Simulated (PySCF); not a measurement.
**lithium hydroxide (LiHO): NMR shifts and electronic excitations in gas and solvents**

Aim: compute the NMR shifts and electronic excitations of lithium hydroxide (LiHO) (`[Li][OH]`), and see what a dielectric continuum does where one was used.

Computed with PySCF 2.14.0, with density-fitted response routines of our own, on a single molecule, in the gas phase or a continuum. Atoms count from 0, in the outputs and in this text.

**What was measured.**

From NIST CCCBDB Release 22 (SRD 101), experimental dipoles, for the gas: dipole moment 4.755 D.

The results are compared with them further down.

**1. Starting geometry**

3 atoms, charge 0, multiplicity 1; geometry from: GFN2-xTB. The atoms were then displaced at random by about 0.01 Å, so the start is not that level's minimum.

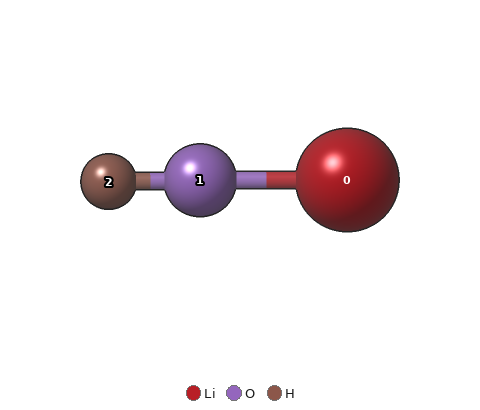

The starting geometry (lithium red, oxygen purple, hydrogen brown), atoms numbered; sticks join atoms by distance.

**2. Optimising the geometry at PBE0-D3(BJ)/def2-TZVP**

Job settings and geometry (Å):

```
{"job": {"xc": "PBE0", "basis": "def2-TZVP", "d3": "d3bj", "grid": 2, "shake": 0.01, "kind": "geom"}, "charge": 0, "multiplicity": 1}
Li     1.353740     0.066180    -0.002370
O     -0.193310    -0.018490    -0.006000
H     -1.154410    -0.082630    -0.010810
```

The run is started by

```console
> OMP_NUM_THREADS=1 python probes_run.py task.json out
```

The driver reads the jobs from task.json and runs them one after another.

Standard output:

```text
step   0  E = -83.30738907  max force = 0.023399
step   1  E = -83.30659286  max force = 0.005539
step   2  E = -83.30682735  max force = 0.003604
step   3  E = -83.30733100  max force = 0.004288
step   4  E = -83.30765103  max force = 0.004194
step   5  E = -83.30775131  max force = 0.001533
step   6  E = -83.30776134  max force = 0.000633
step   7  E = -83.30776410  max force = 0.000070
optimisation converged
```

It took 2.9 s on 1 thread of Intel Xeon 6975P-C, shared host; peak memory 0.27 GiB.

The steps of the relaxation: (the energy doesn't fall at every step)

| step | energy from step 0 (eV) | largest force component (eV/Å) |
| --- | --- | --- |
| 0 | 0.0000 | 1.2032 |
| 1 | 0.0217 | 0.2848 |
| 2 | 0.0153 | 0.1853 |
| 3 | 0.0016 | 0.2205 |
| 4 | -0.0071 | 0.2157 |
| 5 | -0.0099 | 0.0788 |
| 6 | -0.0101 | 0.0326 |
| 7 | -0.0102 | 0.0036 |

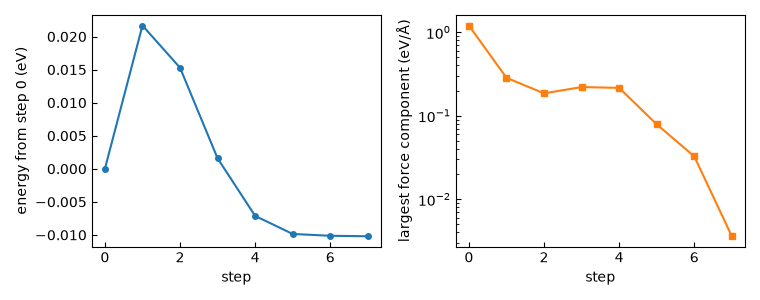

Energy and largest force along the relaxation.

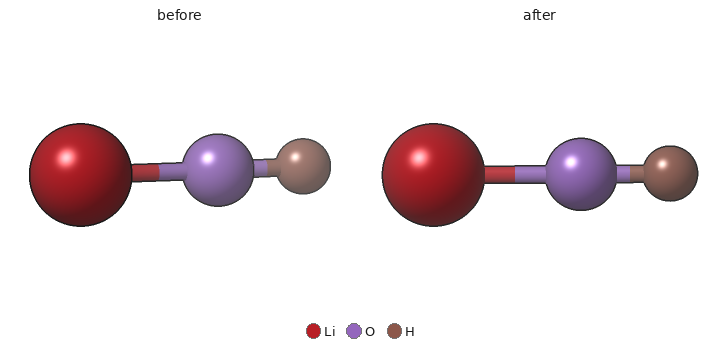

Before and after, at one scale.

Distances of close pairs at the start and the end, largest changes first:

| bond | before (Å) | after (Å) | change (Å) |
| --- | --- | --- | --- |
| Li0–O1 | 1.549 | 1.571 | +0.022 |
| O1–H2 | 0.963 | 0.948 | -0.015 |

The final coordinates are the input of the step that follows.

| at the end point | value |
| --- | --- |
| point group (found at 0.08 Å tolerance) | Cinfv |
| rotational constants (GHz, main isotopes) | 36.085, 36.085 |
| dipole moment (D) | 4.22 |

**3. Shielding tensors: PBE0/pcSseg-2**

Job settings and geometry (Å):

```
{"job": {"kind": "nmr", "xc": "PBE0", "basis": "pcSseg-2"}, "charge": 0, "multiplicity": 1}
Li     1.312543    -0.194559    -0.335144
O     -0.197586     0.017815     0.042848
H     -1.108913     0.142009     0.273746
```

Level: GIAO PBE0/pcSseg-2 NMR shielding, non-relativistic, gas phase.

Standard output:

```text
coarse grid: 2784 points
cycle   1  E = -83.1117865159  dE =  2.398e-02  |g| = 1.003e+00  |ddm| = 1.032e+00
cycle   2  E = -80.4065382427  dE =  2.705e+00  |g| = 2.713e+00  |ddm| = 2.751e+00
cycle   3  E = -83.2771201661  dE = -2.871e+00  |g| = 3.350e-01  |ddm| = 2.670e+00
cycle   4  E = -83.3057064576  dE = -2.859e-02  |g| = 7.723e-02  |ddm| = 1.826e-01
cycle   5  E = -83.3068690729  dE = -1.163e-03  |g| = 1.086e-02  |ddm| = 5.564e-02
cycle   6  E = -83.3068884703  dE = -1.940e-05  |g| = 3.340e-03  |ddm| = 8.281e-03
cycle   7  E = -83.3068904566  dE = -1.986e-06  |g| = 7.293e-04  |ddm| = 1.343e-03
final grid: 27432 points
cycle   8  E = -83.3106736736  dE = -1.387e-04  |g| = 1.281e-02  |ddm| = 2.321e-02
cycle   9  E = -83.3106179012  dE =  5.577e-05  |g| = 2.170e-02  |ddm| = 1.329e-02
cycle  10  E = -83.3107004618  dE = -8.256e-05  |g| = 1.158e-03  |ddm| = 8.556e-03
cycle  11  E = -83.3107006800  dE = -2.183e-07  |g| = 1.780e-04  |ddm| = 5.093e-04
cycle  12  E = -83.3107006860  dE = -6.000e-09  |g| = 1.498e-05  |ddm| = 1.105e-04
cycle  13  E = -83.3107006861  dE = -6.141e-11  |g| = 1.672e-06  |ddm| = 1.700e-05
converged SCF energy = -83.3107006861

GIAO shielding tensors (ppm)
atom      isotropic    diamagn.    paramagn.     s11        s22        s33       span
  0 Li      89.353      99.652     -10.299     80.220     80.220    107.620     27.400
  1 O      318.924     391.945     -73.021    272.120    272.129    412.523    140.403
  2 H       32.715      33.337      -0.622     25.156     25.156     47.831     22.675
```

Run time: 1.1 s. Hardware: 1 thread of Intel Xeon 6975P-C, shared host; peak memory 0.3 GiB.

The references, computed at this level on geometries of the same kind, shield at (ppm): 1H TMS 31.52, 17O H2O 329.5. Their shielding less the atom's gives the shift. The references are single molecules in the gas phase, so shifts against H2O, NH3, PH3, H3PO4 or CFCl3 are not on the usual liquid scales and can be off by tens of ppm.

| atoms | environment | σ (ppm) | δ (ppm) |
| --- | --- | --- | --- |
| H2 | hydrogen on an oxygen bonded to Li | 32.71 | -1.19 |
| Li0 | lithium bonded to O | 89.4 | – |
| O1 | oxygen bonded to Li, H | 318.9 | 10.6 |

Charges from the same density, by scheme (e):

| atoms | Mulliken | IAO | Hirshfeld | ESP fit |
| --- | --- | --- | --- | --- |
| Li0 | 0.67 | 0.93 | 0.55 | 0.90 |
| O1 | -0.84 | -1.28 | -0.64 | -1.46 |

IAO charges:

| atom | value (e) |
| --- | --- |
| Li0 | 0.93 |
| O1 | -1.28 |
| H2 | 0.35 |

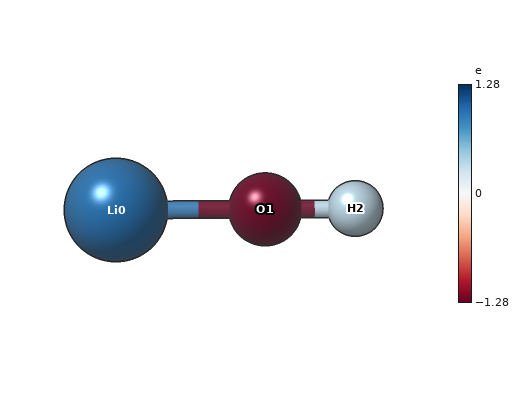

IAO charges, as colours on the atoms.

Mayer bond orders: Li0–O1 0.59.

**4. Shielding tensors: KT3/pcSseg-2**

Job settings and geometry (Å):

```
{"job": {"kind": "nmr", "xc": "KT3", "basis": "pcSseg-2", "pop": false}, "charge": 0, "multiplicity": 1}
Li     1.312543    -0.194559    -0.335144
O     -0.197586     0.017815     0.042848
H     -1.108913     0.142009     0.273746
```

With the program's defaults for keys left out, this is: GIAO KT3/pcSseg-2 NMR shielding, non-relativistic, gas phase.

Standard output:

```text
coarse grid: 2784 points
cycle   1  E = -84.2813283619  dE =  1.405e-01  |g| = 1.155e+00  |ddm| = 1.713e+00
cycle   2  E = -79.7948658944  dE =  4.486e+00  |g| = 3.019e+00  |ddm| = 2.946e+00
cycle   3  E = -84.4892858074  dE = -4.694e+00  |g| = 4.629e-01  |ddm| = 2.857e+00
cycle   4  E = -84.5433998952  dE = -5.411e-02  |g| = 1.383e-01  |ddm| = 2.921e-01
cycle   5  E = -84.5472866592  dE = -3.887e-03  |g| = 2.072e-02  |ddm| = 1.214e-01
cycle   6  E = -84.5473607530  dE = -7.409e-05  |g| = 4.004e-03  |ddm| = 1.334e-02
cycle   7  E = -84.5473639421  dE = -3.189e-06  |g| = 5.332e-04  |ddm| = 1.731e-03
final grid: 27432 points
cycle   8  E = -84.5599758598  dE = -3.214e-04  |g| = 2.315e-02  |ddm| = 3.521e-02
cycle   9  E = -84.5594769427  dE =  4.989e-04  |g| = 5.504e-02  |ddm| = 3.340e-02
cycle  10  E = -84.5600691381  dE = -5.922e-04  |g| = 3.439e-03  |ddm| = 2.447e-02
cycle  11  E = -84.5600714051  dE = -2.267e-06  |g| = 4.402e-04  |ddm| = 1.806e-03
cycle  12  E = -84.5600714556  dE = -5.048e-08  |g| = 3.698e-05  |ddm| = 4.575e-04
cycle  13  E = -84.5600714560  dE = -4.186e-10  |g| = 8.529e-06  |ddm| = 6.035e-05
converged SCF energy = -84.5600714560

GIAO shielding tensors (ppm)
atom      isotropic    diamagn.    paramagn.     s11        s22        s33       span
  0 Li      91.169     102.361     -11.192     81.721     81.722    110.064     28.342
  1 O      319.589     392.054     -72.465    272.678    272.681    413.408    140.730
  2 H       33.020      33.348      -0.328     25.621     25.621     47.816     22.195
```

Run time: 0.87 s. Hardware: 1 thread of Intel Xeon 6975P-C, shared host; peak memory 0.31 GiB.

In short: σ Li0 91.2, O1 319.6, H2 33.02 ppm.

**5. Nuclear shieldings: wB97X-D/pcSseg-2**

Job settings and geometry (Å):

```
{"job": {"kind": "nmr", "xc": "wB97X-D", "basis": "pcSseg-2", "pop": false}, "charge": 0, "multiplicity": 1}
Li     1.312543    -0.194559    -0.335144
O     -0.197586     0.017815     0.042848
H     -1.108913     0.142009     0.273746
```

Method: GIAO wB97X-D/pcSseg-2 NMR shielding, non-relativistic, gas phase.

Standard output:

```text
coarse grid: 2784 points
cycle   1  E = -83.2059076873  dE = -6.526e-02  |g| = 9.941e-01  |ddm| = 1.024e+00
cycle   2  E = -82.9741736238  dE =  2.317e-01  |g| = 1.489e+00  |ddm| = 9.876e-01
cycle   3  E = -83.3906734942  dE = -4.165e-01  |g| = 6.683e-02  |ddm| = 6.180e-01
cycle   4  E = -83.3919561448  dE = -1.283e-03  |g| = 1.812e-02  |ddm| = 5.440e-02
cycle   5  E = -83.3920192172  dE = -6.307e-05  |g| = 6.268e-03  |ddm| = 1.621e-02
cycle   6  E = -83.3920280346  dE = -8.817e-06  |g| = 3.297e-04  |ddm| = 5.913e-03
final grid: 27432 points
cycle   7  E = -83.3929252589  dE = -1.433e-04  |g| = 5.428e-03  |ddm| = 2.514e-02
cycle   8  E = -83.3929262707  dE = -1.012e-06  |g| = 4.256e-03  |ddm| = 4.427e-03
cycle   9  E = -83.3929287940  dE = -2.523e-06  |g| = 1.413e-03  |ddm| = 1.963e-03
cycle  10  E = -83.3929291390  dE = -3.450e-07  |g| = 1.799e-04  |ddm| = 5.472e-04
cycle  11  E = -83.3929291459  dE = -6.921e-09  |g| = 1.930e-05  |ddm| = 1.164e-04
cycle  12  E = -83.3929291463  dE = -3.073e-10  |g| = 3.641e-06  |ddm| = 3.671e-05
converged SCF energy = -83.3929291463

GIAO shielding tensors (ppm)
atom      isotropic    diamagn.    paramagn.     s11        s22        s33       span
  0 Li      90.246      99.852      -9.606     81.488     81.488    107.763     26.275
  1 O      325.083     391.599     -66.516    281.214    281.222    412.813    131.598
  2 H       32.753      33.203      -0.449     25.198     25.198     47.863     22.665
```

Run time: 0.73 s. Hardware: 1 thread of Intel Xeon 6975P-C, shared host; peak memory 0.31 GiB.

In short: σ Li0 90.2, O1 325.1, H2 32.75 ppm.

**6. Shielding tensors: B97-2/pcSseg-2**

Job settings and geometry (Å):

```
{"job": {"kind": "nmr", "xc": "B97-2", "basis": "pcSseg-2", "pop": false}, "charge": 0, "multiplicity": 1}
Li     1.312543    -0.194559    -0.335144
O     -0.197586     0.017815     0.042848
H     -1.108913     0.142009     0.273746
```

With the program's defaults for keys left out, this is: GIAO B97-2/pcSseg-2 NMR shielding, non-relativistic, gas phase.

Standard output:

```text
coarse grid: 2784 points
cycle   1  E = -83.1740264426  dE =  4.101e-02  |g| = 1.030e+00  |ddm| = 1.016e+00
cycle   2  E = -80.1631231463  dE =  3.011e+00  |g| = 2.804e+00  |ddm| = 2.786e+00
cycle   3  E = -83.3494795154  dE = -3.186e+00  |g| = 3.334e-01  |ddm| = 2.703e+00
cycle   4  E = -83.3791080190  dE = -2.963e-02  |g| = 7.925e-02  |ddm| = 1.956e-01
cycle   5  E = -83.3802973873  dE = -1.189e-03  |g| = 1.268e-02  |ddm| = 5.823e-02
cycle   6  E = -83.3803225114  dE = -2.512e-05  |g| = 3.468e-03  |ddm| = 9.037e-03
cycle   7  E = -83.3803246471  dE = -2.136e-06  |g| = 7.034e-04  |ddm| = 1.323e-03
final grid: 27432 points
cycle   8  E = -83.3869232052  dE = -1.642e-04  |g| = 1.149e-02  |ddm| = 2.324e-02
cycle   9  E = -83.3868779881  dE =  4.522e-05  |g| = 1.941e-02  |ddm| = 1.227e-02
cycle  10  E = -83.3869445542  dE = -6.657e-05  |g| = 1.382e-03  |ddm| = 7.909e-03
cycle  11  E = -83.3869448687  dE = -3.145e-07  |g| = 2.102e-04  |ddm| = 5.984e-04
cycle  12  E = -83.3869448772  dE = -8.596e-09  |g| = 1.696e-05  |ddm| = 1.289e-04
cycle  13  E = -83.3869448773  dE = -7.522e-11  |g| = 1.538e-06  |ddm| = 1.836e-05
converged SCF energy = -83.3869448773

GIAO shielding tensors (ppm)
atom      isotropic    diamagn.    paramagn.     s11        s22        s33       span
  0 Li      89.703      99.835     -10.132     80.666     80.666    107.778     27.112
  1 O      320.227     392.072     -71.845    273.947    273.952    412.782    138.835
  2 H       32.866      33.402      -0.536     25.358     25.358     47.882     22.524
```

It took 0.62 s on 1 thread of Intel Xeon 6975P-C, shared host; peak memory 0.31 GiB.

This run: σ Li0 89.7, O1 320.2, H2 32.87 ppm.

**7. Nuclear shieldings: WP04/pcSseg-2 in chloroform**

Job settings and geometry (Å):

```
{"job": {"kind": "nmr", "xc": "WP04", "basis": "pcSseg-2", "pop": false, "solvent": "chloroform"}, "charge": 0, "multiplicity": 1}
Li     1.312543    -0.194559    -0.335144
O     -0.197586     0.017815     0.042848
H     -1.108913     0.142009     0.273746
```

Method: GIAO WP04/pcSseg-2 NMR shielding, non-relativistic, IEF-PCM chloroform.

Standard output:

```text
coarse grid: 2784 points
cycle   1  E = -84.9456235650  dE =  1.060e-01  |g| = 1.314e+00  |ddm| = 1.170e+00
cycle   2  E = -82.9793616795  dE =  1.966e+00  |g| = 2.922e+00  |ddm| = 1.888e+00
cycle   3  E = -85.2368955284  dE = -2.258e+00  |g| = 2.671e-01  |ddm| = 1.644e+00
cycle   4  E = -85.2539763202  dE = -1.708e-02  |g| = 3.998e-02  |ddm| = 1.568e-01
cycle   5  E = -85.2542387039  dE = -2.624e-04  |g| = 6.457e-03  |ddm| = 2.890e-02
cycle   6  E = -85.2542451461  dE = -6.442e-06  |g| = 6.047e-04  |ddm| = 3.677e-03
final grid: 27432 points
cycle   7  E = -85.2600680934  dE = -2.586e-04  |g| = 1.386e-02  |ddm| = 3.071e-02
cycle   8  E = -85.2600072107  dE =  6.088e-05  |g| = 2.292e-02  |ddm| = 1.481e-02
cycle   9  E = -85.2600961792  dE = -8.897e-05  |g| = 2.484e-03  |ddm| = 9.721e-03
cycle  10  E = -85.2600971721  dE = -9.930e-07  |g| = 1.976e-04  |ddm| = 9.175e-04
cycle  11  E = -85.2600971796  dE = -7.508e-09  |g| = 1.393e-05  |ddm| = 1.317e-04
cycle  12  E = -85.2600971797  dE = -4.646e-11  |g| = 1.538e-06  |ddm| = 1.986e-05
converged SCF energy = -85.2600971797

GIAO shielding tensors (ppm)
atom      isotropic    diamagn.    paramagn.     s11        s22        s33       span
  0 Li      91.780     100.138      -8.358     83.404     83.404    108.534     25.130
  1 O      330.382     395.154     -64.772    287.630    287.646    415.869    128.239
  2 H       33.311      33.657      -0.346     25.982     25.983     47.966     21.984
```

Run time: 0.67 s. Hardware: 1 thread of Intel Xeon 6975P-C, shared host; peak memory 0.31 GiB.

This run: σ Li0 91.8, O1 330.4, H2 33.31 ppm.

**8. NMR shieldings: wB97X-D/pcSseg-2 in chloroform**

Job settings and geometry (Å):

```
{"job": {"kind": "nmr", "xc": "wB97X-D", "basis": "pcSseg-2", "pop": false, "solvent": "chloroform"}, "charge": 0, "multiplicity": 1}
Li     1.312543    -0.194559    -0.335144
O     -0.197586     0.017815     0.042848
H     -1.108913     0.142009     0.273746
```

With the program's defaults for keys left out, this is: GIAO wB97X-D/pcSseg-2 NMR shielding, non-relativistic, IEF-PCM chloroform.

Standard output:

```text
coarse grid: 2784 points
cycle   1  E = -83.2257068084  dE = -8.433e-02  |g| = 9.902e-01  |ddm| = 1.023e+00
cycle   2  E = -83.0494781478  dE =  1.762e-01  |g| = 1.403e+00  |ddm| = 9.800e-01
cycle   3  E = -83.4077999574  dE = -3.583e-01  |g| = 5.235e-02  |ddm| = 5.796e-01
cycle   4  E = -83.4085991213  dE = -7.992e-04  |g| = 1.598e-02  |ddm| = 5.072e-02
cycle   5  E = -83.4086488612  dE = -4.974e-05  |g| = 5.126e-03  |ddm| = 1.479e-02
cycle   6  E = -83.4086545885  dE = -5.727e-06  |g| = 2.637e-04  |ddm| = 4.512e-03
final grid: 27432 points
cycle   7  E = -83.4095639728  dE = -1.436e-04  |g| = 5.309e-03  |ddm| = 2.572e-02
cycle   8  E = -83.4095652589  dE = -1.286e-06  |g| = 3.852e-03  |ddm| = 4.411e-03
cycle   9  E = -83.4095672517  dE = -1.993e-06  |g| = 1.424e-03  |ddm| = 1.879e-03
cycle  10  E = -83.4095675960  dE = -3.443e-07  |g| = 1.644e-04  |ddm| = 5.719e-04
cycle  11  E = -83.4095676019  dE = -5.871e-09  |g| = 1.724e-05  |ddm| = 1.130e-04
cycle  12  E = -83.4095676021  dE = -2.423e-10  |g| = 2.634e-06  |ddm| = 3.590e-05
converged SCF energy = -83.4095676021

GIAO shielding tensors (ppm)
atom      isotropic    diamagn.    paramagn.     s11        s22        s33       span
  0 Li      90.866      99.307      -8.441     82.536     82.537    107.525     24.989
  1 O      336.590     391.381     -54.791    298.330    298.349    413.093    114.763
  2 H       32.822      33.394      -0.572     25.165     25.166     48.137     22.972
```

Run time: 0.76 s. Hardware: 1 thread of Intel Xeon 6975P-C, shared host; peak memory 0.31 GiB.

Key values: σ Li0 90.9, O1 336.6, H2 32.82 ppm.

**9. TDDFT and polarisability: PBE0/aug-cc-pVTZ**

Job settings and geometry (Å):

```
{"job": {"kind": "uv", "xc": "PBE0", "basis": "aug-cc-pVTZ", "ip": false, "dynamic": true}, "charge": 0, "multiplicity": 1}
Li     1.312543    -0.194559    -0.335144
O     -0.197586     0.017815     0.042848
H     -1.108913     0.142009     0.273746
```

With the program's defaults for keys left out, this is: TDDFT PBE0/aug-cc-pVTZ, vertical, gas phase, core orbitals frozen in the response.

Standard output:

```text
coarse grid: 2784 points
cycle   1  E = -83.1118752296  dE =  2.410e-02  |g| = 9.993e-01  |ddm| = 3.957e+00
cycle   2  E = -80.2909919229  dE =  2.821e+00  |g| = 2.751e+00  |ddm| = 4.977e+00
cycle   3  E = -83.2764666431  dE = -2.985e+00  |g| = 3.307e-01  |ddm| = 4.270e+00
cycle   4  E = -83.3050107002  dE = -2.854e-02  |g| = 7.068e-02  |ddm| = 1.037e+00
cycle   5  E = -83.3059518248  dE = -9.411e-04  |g| = 1.640e-02  |ddm| = 1.618e-01
cycle   6  E = -83.3059984716  dE = -4.665e-05  |g| = 3.883e-03  |ddm| = 3.262e-02
cycle   7  E = -83.3060011598  dE = -2.688e-06  |g| = 8.048e-04  |ddm| = 8.299e-03
final grid: 27432 points
cycle   8  E = -83.3087608453  dE = -1.175e-04  |g| = 1.347e-02  |ddm| = 1.335e-01
cycle   9  E = -83.3086928333  dE =  6.801e-05  |g| = 2.377e-02  |ddm| = 4.734e-02
cycle  10  E = -83.3087909542  dE = -9.812e-05  |g| = 1.012e-03  |ddm| = 3.232e-02
cycle  11  E = -83.3087911300  dE = -1.758e-07  |g| = 1.605e-04  |ddm| = 2.070e-03
cycle  12  E = -83.3087911352  dE = -5.190e-09  |g| = 1.450e-05  |ddm| = 4.730e-04
cycle  13  E = -83.3087911352  dE = -5.636e-11  |g| = 1.552e-06  |ddm| = 5.177e-05
converged SCF energy = -83.3087911352

Static polarisability (au): isotropic 18.413, principal 18.352 18.353 18.535

Singlet excitations
state   eV       nm        f      main configurations
  1   4.2502    291.7   0.02934   H->L 0.95
  2   4.2503    291.7   0.02935   H-1->L 0.95
  3   5.7553    215.4   0.00001   H->L+1 0.32, H-1->L+2 0.32, H-1->L+1 0.09
  4   5.7555    215.4   0.00001   H->L+2 0.32, H-1->L+1 0.32, H->L+1 0.09
  5   5.7807    214.5   0.03040   H->L+3 0.45, H->L+4 0.39, H->L+7 0.13
  6   5.7809    214.5   0.03067   H-1->L+3 0.46, H-1->L+4 0.39, H-1->L+7 0.13
  7   5.7846    214.3   0.00037   H-1->L+2 0.41, H->L+1 0.41
  8   6.0357    205.4   0.01643   H-1->L+1 0.49, H->L+2 0.49
  9   6.1353    202.1   0.00080   H->L+4 0.52, H->L+3 0.42
 10   6.1354    202.1   0.00080   H-1->L+4 0.52, H-1->L+3 0.42

Triplet excitations (Tamm-Dancoff, eV): 4.1528 4.1530 5.4898 5.6308
```

Wall time 1.4 s (1 thread of Intel Xeon 6975P-C, shared host); peak memory 0.34 GiB.

Frontier orbitals and where they lie:

| orbital | eV | atoms |
| --- | --- | --- |
| HOMO−3 | -24.02 | O1 55 %, H2 32 %, Li0 13 % |
| HOMO−2 | -10.73 | O1 80 %, H2 15 %, Li0 4 % |
| HOMO−1 | -6.33 | O1 79 %, H2 12 %, Li0 10 % |
| HOMO | -6.33 | O1 79 %, H2 12 %, Li0 10 % |
| LUMO | -0.88 | Li0 88 %, H2 7 %, O1 5 % |
| LUMO+1 | 0.31 | Li0 98 % |
| LUMO+2 | 0.31 | Li0 98 % |

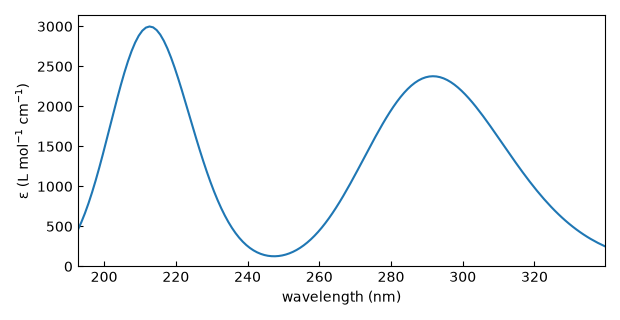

Absorption spectrum: each of the 10 states is a Gaussian band of 0.4 eV half-width at 1/e. Beyond the last state computed it falls off for lack of states.

Further results of this job:

| property | computed | measured |
| --- | --- | --- |
| dipole moment (D) | 4.45 | 4.75 |
| polarisability (Å³) | 2.73 | – |
| HOMO–LUMO gap (eV) | 5.44 | – |
| −ε(HOMO) (eV) | 6.33 | – |
| C6 with itself (au) | 101 | – |

Measured: gas; NIST CCCBDB Release 22 (SRD 101), experimental dipoles.

[end of part 1 of 2]
